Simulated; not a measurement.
# Relaxation around Ta on the Ga site in GaP

Ta on the Ga site in GaP, a crystal with space group F4̄3m: charge state +2, in a supercell of 54 atoms. The atoms were relaxed with r²SCAN.

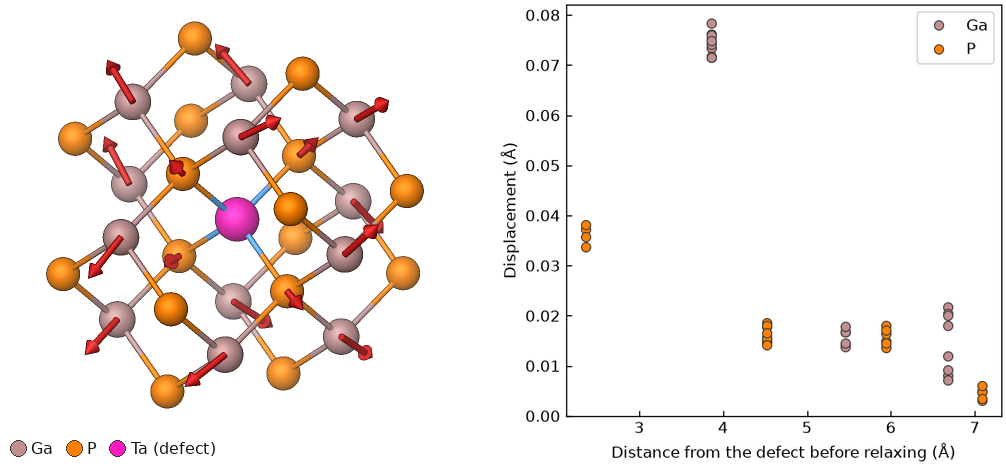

Left: the surroundings of the defect before relaxing, with arrows 19 times as long as the displacements. Right: how far each other atom moves.

The nearest neighbours of the Ta atom are four P. Their distance from it grows from 2.36 to 2.40 Å on average. The largest displacement of another atom is 0.08 Å; beyond 5.8 Å, half the shortest distance between a defect and its periodic image, no atom moves by more than 0.03 Å.

The run (relaxation of atoms, r2SCAN, TaGa26P27, 54 atoms, charge +2, k-mesh 2×2×2, cutoff 500 eV) took 7.7 min on 4 threads of Intel Xeon Platinum 8259CL at 2.50GHz (Skylake/Cascade Lake), shared host.
